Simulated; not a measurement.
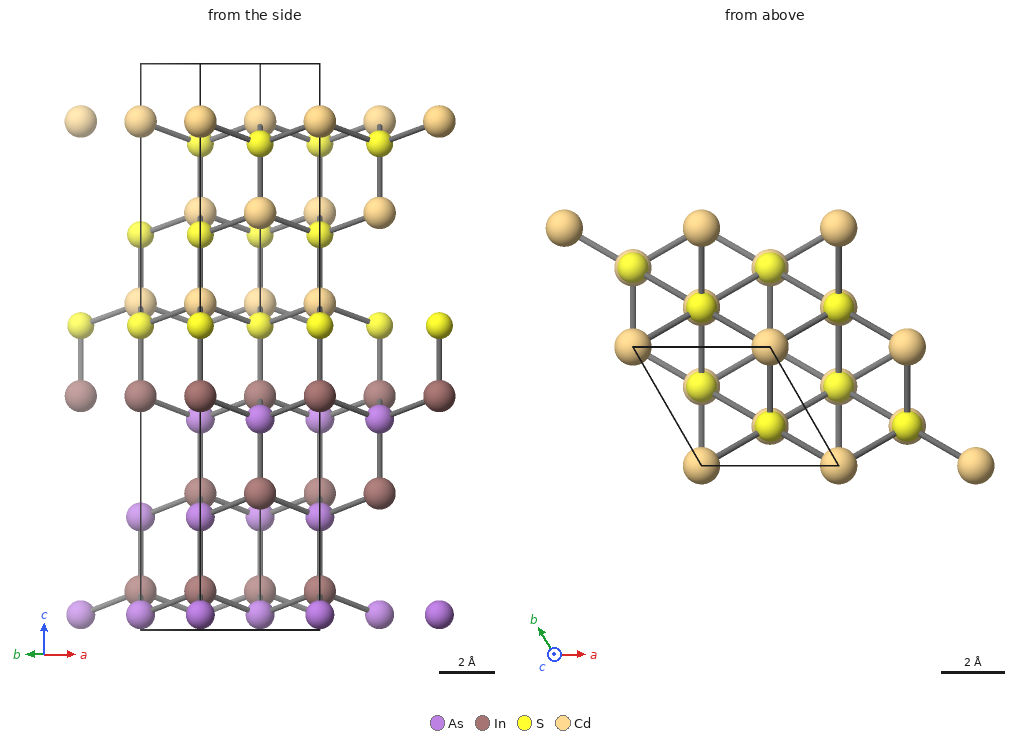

A ball-and-stick picture of a periodic stack of two materials, seen from the side and from above; the box is the simulation cell in a reduced setting, and 2×2 cells are drawn in the plane (a layer on the cell's face shows at both ends).

Question: Name the layers and the planes on which they meet.

Answer: InAs (1 1 1) (F-43m, 6 atoms) and CdS (1 1 1) (F-43m, 6 atoms).

Question: Give the in-plane cell and the period of the stack.

Answer: The in-plane vectors are 4.37 and 4.37 Å long, those of InAs, to which CdS is strained; the stack repeats after 20.7 Å.

The atoms and the stacking vector were relaxed with DFT PBE, scalar-relativistic, plane waves, PAW, the in-plane cell held. The two parents, named as they started, are listed structures, not always the stable forms, and thin layers can change their stacking on relaxation.

The PBE cell relaxation behind this (12 atoms in its input) took 27 min (wall time) on one thread of Intel Xeon at 2.5 GHz (Skylake/Cascade Lake), with a peak memory of 1.4 GiB. The host was shared, so the time is rough. The program was a development build.
